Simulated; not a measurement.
# Single-point calculation of Al

The run: single-point calculation of Al (slab, 17 atoms in the cell). Method and program: DFT, PBE, dispersion d3bj, plane waves, norm-conserving potentials, no spin polarisation.

The structure derives from an entry of the Crystallography Open Database. Figures and captions count atoms from 1; the log counts them from 0 in places.

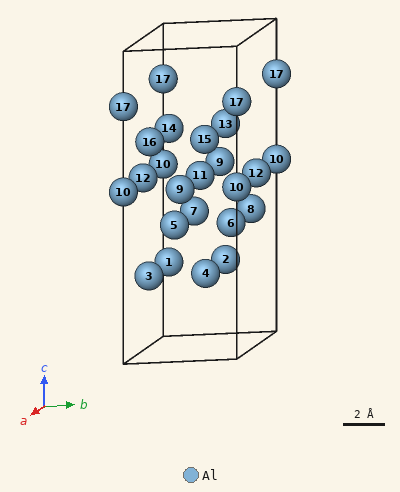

Fig. 1: The structure as given in the input (spheres-only view of the cell of the calculation, with the vacuum cut short, seen slightly off an axis; atoms are numbered from 1 in the order of the input). An atom can appear more than once, as a periodic image.

### Input file
```yaml
crystal:
  lattice:
    - [5.6324246408, 0.0, 0.0]
    - [-2.8162123204, 4.8778228238, 0.0]
    - [0.0, 0.0, 25.8982831923]
  atoms:
    - { symbol: Al, position: [0.3333333333, 0.1666666667, 0.3282070837] }
    - { symbol: Al, position: [0.3333333333, 0.6666666667, 0.3282070837] }
    - { symbol: Al, position: [0.8333333333, 0.1666666667, 0.3282070837] }
    - { symbol: Al, position: [0.8333333333, 0.6666666667, 0.3282070837] }
    - { symbol: Al, position: [0.6666666667, 0.3333333333, 0.4169939626] }
    - { symbol: Al, position: [0.6666666667, 0.8333333333, 0.4169939626] }
    - { symbol: Al, position: [0.1666666667, 0.3333333333, 0.4169939626] }
    - { symbol: Al, position: [0.1666666667, 0.8333333333, 0.4169939626] }
    - { symbol: Al, position: [0.0024055447, 0.501203628, 0.5035449206] }
    - { symbol: Al, position: [0.0001378935, 6.95929e-05, 0.503162125] }
    - { symbol: Al, position: [0.499038264, 0.50123769, 0.5035376985] }
    - { symbol: Al, position: [0.4990380466, -0.0021981367, 0.5035376269] }
    - { symbol: Al, position: [0.3334165493, 0.6667086, 0.594236842] }
    - { symbol: Al, position: [0.3445411939, 0.1722712592, 0.5904001283] }
    - { symbol: Al, position: [0.8280958635, 0.6559679972, 0.5904416044] }
    - { symbol: Al, position: [0.8280948159, 0.1721301961, 0.5904413152] }
    - { symbol: Al, position: [0.0007817839, 0.0003946327, 0.6702763997] }
basis:
  ecutwfc: "300 eV"
kpoints:
  mp_grid: { grid: [6, 6, 1] }
hamiltonian:
  xc: pbe
  dispersion: d3bj
  pseudopotentials: { kind: nc, accuracy: standard }
scf:
  occupations: { method: gaussian, width: 0.1 }
output:
  forces: true
  eigenvalues: true
efield:
  axis: 3
  dipole_correction: true
  ramp_width: 0.04
```

Launched with:
```bash
dft run input.yaml --threads 4 --pin off --max-ram 10240MiB --backend cpu --events-out ev --progress --plain --runs-dir out
```

### Output
```
Warning: the atoms were moved onto the symmetric positions of the space group found under crystal.symmetry.tolerance 1.0e-5 (fractional; no operation is sought that the atoms, as they stand in a round, miss by more than twice it, and no atom is moved by as much as it), and the run uses the moved positions. Before a round's move an operation carried an atom to 3.52e-5 Å from where it should land, the largest such distance. Atom 16 (counting from 0) moved farthest, by 2.11e-5 Å; the longest move in fractions of the cell, of whichever atom, is 0.37 of the tolerance, in 1 round. To run the atoms as typed, lower crystal.symmetry.tolerance until the operations that they miss are no longer found, or set crystal.symmetry.detect: false (a key that needs symmetry detection or time reversal refuses this as the deck is read). The positions used, in the order of the run's atom list: position: [0.3333333333, 0.16666666665, 0.3282070837]; position: [0.3333333333, 0.66666666665, 0.3282070837]; position: [0.8333333333, 0.16666666665000004, 0.3282070837]; position: [0.8333333333, 0.66666666665, 0.3282070837]; position: [0.6666666667, 0.33333333335, 0.4169939626]; position: [0.6666666667, 0.8333333333499999, 0.4169939626]; position: [0.1666666667, 0.33333333335, 0.4169939626]; position: [0.1666666667, 0.83333333335, 0.4169939626]; position: [0.0024055447, 0.50120277235, 0.5035449206]; position: [0.0001378935, 6.894675e-5, 0.503162125]; position: [0.4990381553, 0.5012369366499999, 0.5035376627]; position: [0.4990381553, -0.0021987813499999413, 0.5035376627]; position: [0.3334165493, 0.6667082746499999, 0.594236842]; position: [0.3445411939, 0.17227059695, 0.5904001283]; position: [0.8280953396999999, 0.6559663084999999, 0.5904414598000001]; position: [0.8280953396999999, 0.1721290312, 0.5904414598000001]; position: [0.0007817839, 0.00039089195, 0.6702763997]; The lattice was moved too: crystal.lattice keeps the space group found at crystal.symmetry.tolerance 1.0e-5 only nearly: the operation that it misses by the most changes a squared length by the fraction 1.22e-11. The run uses the lattice that is a stretch of the typed one, with no rotation, onto the one that keeps every operation to a double's rounding (on a very oblique basis the stretch itself rounds by more); the deck's lattice vector that moved farthest moved by 1.71e-11 Å. To run the lattice as typed, set crystal.symmetry.detect: false, as for the atoms. crystal.lattice made exact, in Å and degrees: [[5.632424640785173, 8.560453637395982e-12, 0.0], [-2.8162123203851728, 4.87782282380856, 0.0], [0.0, 0.0, 25.8982831923]]. Pasted over the deck's crystal.lattice, beside positions in fractional coordinates, it runs the same cell (given as lengths and angles, that cell in the form's own orientation, a rigid turn of the misfit's size from the one run here, for which a checkpoint.post_process_only pass over this run's state can be refused: where this run relaxes nothing, give such a pass this deck's own crystal.lattice, as typed; behind a relaxation, as crystal.lattice, the state's own cell, identity.cell in its checkpoint.json), and a matrix so pasted ends this notice, except on a very skew basis of the lattice, where the rounding of the pasted numbers themselves can read as a misfit: the cell is then moved again, and that move is told again. The lattice as run is in this notice's lattice.as_run_ang field (Run.prep()["deck_notices"] in Python, the deck_notice line of an events file, deck_notices of dft run --dry-run=json, or deck_notices in record.json in the deck's checkpoint.write directory).
Warning: basis.ecutwfc = 300 eV is below the records' recommended 544.227725 eV, and the density's cutoff is lower with it unless basis.ecutrho_ratio is high enough to keep the records' density cutoff: compare with a run at a higher cutoff
Engine: dft, x86_64-unknown-linux-gnu
Pseudopotentials: kind: nc
Pseudopotential: Al, nc, valence charge 3, recommended cutoff 544.227725 eV (normal), Al.nc.paw (PseudoDojo's, or run here from an input of PseudoDojo's; its table is named by hamiltonian.pseudopotentials.accuracy)
Functional definition: PBE
  parameter kappa = 0.804
  parameter beta = 0.06672455060314922
  exchange = pbe_x(kappa = kappa, mu = beta*pi^2/3)
  correlation = pbe_c(beta = beta)
Crystal: 17 atoms, lattice volume = 711.529 Å³
Basis set: ecut = 300 eV, 8347 PW (Γ), exchange–correlation on 64×64×300 points (8 copies of the dense FFT grid, shifted against one another)
Bands: 43, of which v1, the nominal top of the filled ones, is band 26 counted from 1 (25 counted from 0)
Symmetry: 2 space group operations
Space group: Cm (ITA 8), of the structure as read, at distance tolerance 8.9e-5 Å
k-points: 13 of 36 (time reversal used)
Non-local potential: Al, projectors of the file, l = 0: 2, l = 1: 2, l = 2: 2
Initial density: superposition of atomic densities (neutral atoms: chi_scale 0, normalization atom)
Initial wavefunctions: pseudopotential atomic-orbital guess
Functional: x = pbe(κ = 0.804, μ = 0.2195149727645171), c = pbe(β = 0.06672455060314922)
SCF iter   1: F=—  HF=-1075.350130 eV  |F-HF|=—  |Δ(HF+E_count)|=         —  Δρ=1.89e-2  dr2=2.95e1  ethr=3.10e-3  p=0.000 e·Å  D=2.52e-8 V/Å  ΔV_dip=-0.00 eV  dr2_dipole=7.66e-1  V_vac-E_F(+/−)=6.71/6.71 eV  ⟨swp⟩=9.5  Hψ=3528  notcnv=0  defer=10
efield: sawtooth ramp at fractional position 0.9792 (placed from the atoms, in the widest stretch of the axis that holds none; the zero of the levels goes with the place), width 0.0400; the density the first Hamiltonian is built on has a dipole p = 0.000 e·Å; the dipole correction subtracts the counter field D = 2.52e-8 V/Å, which shifts the + side's vacuum level by -0.00 eV against the − side's; the planar-averaged density in the ramp window peaks in size at 1.4e-7 e/Å³
preconditioner: auto → LDOS  [metal: Δε(μ)=0.023 eV  Ē_g=6.723 eV  σ=0.100 eV  W_gap=0.13  n_scr=68 (ndim 8)  ℏωp=9.9 eV  f_vac=0.482  D(μ)=7.11/eV (n_scr^D=28)  β→1.0]
SCF iter   2: F=—  HF=-1072.776656 eV  |F-HF|=—  |Δ(HF+E_count)|=    2.57e0  Δρ=8.14e-3  dr2=8.62e0  ethr=3.10e-3  p=0.115 e·Å  D=2.91e-2 V/Å  ΔV_dip=-0.75 eV  dr2_dipole=1.88e0  V_vac-E_F(+/−)=2.55/3.30 eV  ⟨swp⟩=4.4  Hψ=1275  notcnv=0  defer=132
SCF iter   3: F=—  HF=-1072.153340 eV  |F-HF|=—  |Δ(HF+E_count)|=   6.23e-1  Δρ=2.93e-3  dr2=2.90e-1  ethr=3.10e-3  p=0.042 e·Å  D=1.07e-2 V/Å  ΔV_dip=-0.28 eV  dr2_dipole=9.77e-2  V_vac-E_F(+/−)=3.99/4.27 eV  ⟨swp⟩=3.3  Hψ=807  notcnv=0  defer=130
SCF iter   4: F=—  HF=-1072.123795 eV  |F-HF|=—  |Δ(HF+E_count)|=   2.95e-2  Δρ=6.99e-4  dr2=9.87e-2  ethr=5.68e-4  p=0.006 e·Å  D=1.44e-3 V/Å  ΔV_dip=-0.04 eV  dr2_dipole=4.65e-2  V_vac-E_F(+/−)=3.85/3.89 eV  ⟨swp⟩=2.1  Hψ=778  notcnv=0  defer=130
SCF iter   5: F=—  HF=-1072.118646 eV  |F-HF|=—  |Δ(HF+E_count)|=   5.15e-3  Δρ=1.63e-4  dr2=8.18e-4  ethr=1.93e-4  p=-0.018 e·Å  D=-4.52e-3 V/Å  ΔV_dip=0.12 eV  dr2_dipole=2.21e-4  V_vac-E_F(+/−)=4.03/3.91 eV  ⟨swp⟩=1.5  Hψ=449  notcnv=0  defer=130
SCF iter   6: F=—  HF=-1072.118906 eV  |F-HF|=—  |Δ(HF+E_count)|=   2.60e-4  Δρ=6.40e-5  dr2=7.72e-4  ethr=1.60e-6  p=-0.023 e·Å  D=-5.86e-3 V/Å  ΔV_dip=0.15 eV  dr2_dipole=8.58e-8  V_vac-E_F(+/−)=4.04/3.89 eV  ⟨swp⟩=2.8  Hψ=849  notcnv=0  defer=130
SCF iter   7: F=—  HF=-1072.118838 eV  |F-HF|=—  |Δ(HF+E_count)|=   6.75e-5  Δρ=1.72e-5  dr2=1.09e-5  ethr=1.51e-6  p=-0.025 e·Å  D=-6.23e-3 V/Å  ΔV_dip=0.16 eV  dr2_dipole=5.53e-7  V_vac-E_F(+/−)=4.03/3.87 eV  ⟨swp⟩=2.0  Hψ=488  notcnv=0  defer=130
SCF iter   8: F=—  HF=-1072.118873 eV  |F-HF|=—  |Δ(HF+E_count)|=   3.47e-5  Δρ=4.07e-6  dr2=5.10e-7  ethr=2.14e-8  p=-0.025 e·Å  D=-6.26e-3 V/Å  ΔV_dip=0.16 eV  dr2_dipole=4.08e-8  V_vac-E_F(+/−)=4.03/3.87 eV  ⟨swp⟩=2.6  Hψ=841  notcnv=0  defer=130
SCF iter   9: F=-1072.118873 eV  HF=-1072.118873 eV  |F-HF|=7.20e-8  |Δ(HF+E_count)|=   3.11e-8  Δρ=1.28e-6  dr2=8.54e-8  ethr=1.96e-10  p=-0.025 e·Å  D=-6.26e-3 V/Å  ΔV_dip=0.16 eV  dr2_dipole=1.80e-9  V_vac-E_F(+/−)=4.03/3.87 eV  ⟨swp⟩=33.7  Hψ=5158  notcnv=0
SCF 1 converged in 9 iterations: F = -1072.118873 eV  dr2 = 8.54e-8
```

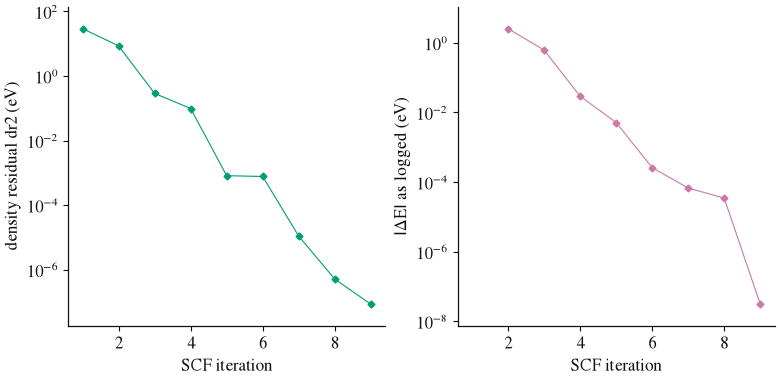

Fig. 2: Convergence of the self-consistent field: density residual dr2 and size of the energy change against the SCF iteration. The residual falls at every step.

```
SCF converged after 9 iterations
Free energy (F): -1072.118873 eV
Harris-Foulkes:  -1072.118873 eV  (|F-HF|=7.20e-8)
Internal energy: -1072.068820 eV  (E = F + TS)
E sigma→0 (E₀):  -1072.093847 eV
Entropy (-TS):   -0.050053 eV (-2.944 meV/atom)
Fermi energy:    0.768149 eV
Dipole field:    D = -0.006226 V/Å  (p = -0.024480 e·Å, saw-weighted, corrected)
Work function:   Φ+ = 4.0272 eV   Φ− = 3.8660 eV
Levels:          The Fermi level and band energies are counted from a zero that moves with the ramp; work functions are not
--- Per-component energies (eV) ---
  E_band       = -180.988163
  E_kinetic    = 390.674801
  E_local      = -14195.092087  (includes V_loc(G=0)·N_el)
  E_nonlocal   = 178.880768
  E_hartree    = 6970.163469
  E_xc         = -496.707377
  E_vxc        = -495.585052  (∫ρ·V_xc dr)
  E_efield     = 0.000076  (sawtooth field / dipole correction)
  E_vefield    = -0.220763  (∫n·V_field dr)
  E_ewald      = 6084.573427
  E_disp       = -4.561896  (pairwise vdW)
  E_smearing   = -0.050053  (= −TS)
  E_closure    = 0.000000  (closes the sum)
  Σ components = -1072.118873   (vs F -1072.118873, Δ=0.00e0)
--- Forces (eV/Å), atoms counted from 1 ---
  atom   1  Al    -0.07814551    -0.04511733     0.01188083
  atom   2  Al    -0.00006709    -0.00003873     0.00795564
  atom   3  Al     0.07812634    -0.04499112     0.01221778
  atom   4  Al     0.00009972     0.09015495     0.01221778
  atom   5  Al     0.00034529     0.00019935     0.12692808
  atom   6  Al     0.07089046     0.04092863    -0.06837726
  atom   7  Al     0.00053744    -0.08090736    -0.06810387
  atom   8  Al    -0.06979911     0.04091911    -0.06810387
  atom   9  Al    -0.00086702    -0.00050058     0.00046849
  atom  10  Al     0.00017089     0.00009866     0.00262426
  atom  11  Al     0.00039242    -0.00074558     0.00040561
  atom  12  Al    -0.00044948     0.00071264     0.00040561
  atom  13  Al     0.00027245     0.00015730     0.00496836
  atom  14  Al    -0.01294503    -0.00747382    -0.00347866
  atom  15  Al     0.00005555     0.01408252    -0.00356081
  atom  16  Al     0.01222359    -0.00699315    -0.00356081
  atom  17  Al    -0.00084079    -0.00048543     0.03505646
  max |Σ_I F_I| component: 5.64e-5 eV/Å
--- Band table (eV; the first three rows and the last of 13) ---
  k-point 0: bands = ["-10.4627", "-9.3745", "-7.7960", "-5.7223", "-4.4318", "-4.4228", "-4.4226", "-4.4226", "-4.3526", "-4.3525", "-3.8801", "-3.3756", "-3.3754", "-3.3194", "-3.2952", "-3.2951", "-3.1573", "-2.0976", "-1.9990", "-1.9990", "-1.5128", "-1.4555", "-1.4552", "-1.2167", "0.2243", "0.2256", "0.4104", "0.7343", "0.7773", "0.8168", "0.8172", "2.1696", "2.1697", "2.5359", "2.9273", "3.0360", "3.0366", "3.1638", "4.3419", "4.4333", "4.4334", "4.7687", "5.1724"]
  k-point 1: bands = ["-10.2904", "-9.2035", "-7.6289", "-6.2222", "-5.6072", "-5.2122", "-5.2114", "-5.1231", "-4.2434", "-4.1419", "-3.7596", "-3.3814", "-3.2472", "-3.1866", "-2.6628", "-2.6455", "-2.3168", "-2.1174", "-2.1008", "-1.6449", "-1.2907", "-0.8869", "-0.7654", "-0.5575", "-0.0989", "-0.0804", "0.4061", "0.7884", "1.0140", "1.4164", "1.5427", "1.9237", "1.9739", "2.5117", "3.2106", "3.5078", "3.5873", "3.7536", "4.1668", "4.3181", "4.5342", "4.6176", "4.6275"]
  k-point 2: bands = ["-9.7748", "-8.6924", "-7.7318", "-7.1346", "-6.6602", "-5.7376", "-5.7096", "-5.3067", "-4.8962", "-4.6315", "-4.6261", "-3.4951", "-3.0813", "-2.8937", "-2.5860", "-1.8364", "-1.8262", "-1.3405", "-1.0930", "-0.9042", "-0.5072", "-0.4079", "-0.2898", "0.1962", "0.7937", "0.8062", "1.0704", "1.3257", "1.3282", "1.4851", "1.9776", "2.1026", "2.2753", "2.7151", "2.9341", "3.0094", "3.2977", "3.4023", "3.6778", "4.1791", "4.1844", "4.6446", "4.8164"]
  k-point 12: bands = ["-8.9268", "-8.9130", "-7.8765", "-7.8129", "-6.4104", "-6.1817", "-5.8836", "-5.8759", "-4.9400", "-4.7958", "-4.4151", "-3.8697", "-3.2945", "-3.2351", "-2.3880", "-1.6086", "-1.2045", "-1.1111", "-0.4213", "-0.1032", "-0.0996", "0.0212", "0.1625", "0.6489", "0.8457", "1.0613", "1.1966", "1.2999", "1.4572", "1.5109", "1.7941", "2.3252", "2.5086", "2.6966", "3.0433", "3.0491", "3.1366", "3.5069", "3.7329", "4.0476", "4.1075", "4.3968", "4.4922"]
```

### Results in brief

```json
{"quantity": "outcome", "value": "converged"}
{"quantity": "electrons treated", "value": "51"}
{"quantity": "free energy", "value": "−1072.1189 eV"}
{"quantity": "Fermi energy", "value": "0.768 eV"}
{"quantity": "gap on the k-point mesh", "value": "none (metallic)"}
{"quantity": "largest force (length of the vector)", "value": "0.127 eV/Å"}
{"quantity": "hardware", "value": "4 threads of AMD EPYC (Zen 3), 32 GiB of memory available, shared host"}
{"quantity": "wall time", "value": "4.6 s (CPU time 18 s)"}
{"quantity": "peak memory", "value": "0.73 GiB"}
```

Settings chosen away from the usual ones: basis.ecutwfc set to 300 eV (from 420); hamiltonian.pseudopotentials set to {"kind": "nc", "accuracy": "standard"}. These settings are looser than, or depart from, a standard set-up, so the numbers are not reference values for this system. The program warns: the cutoff is below the recommended one; the structure was made exactly symmetric.
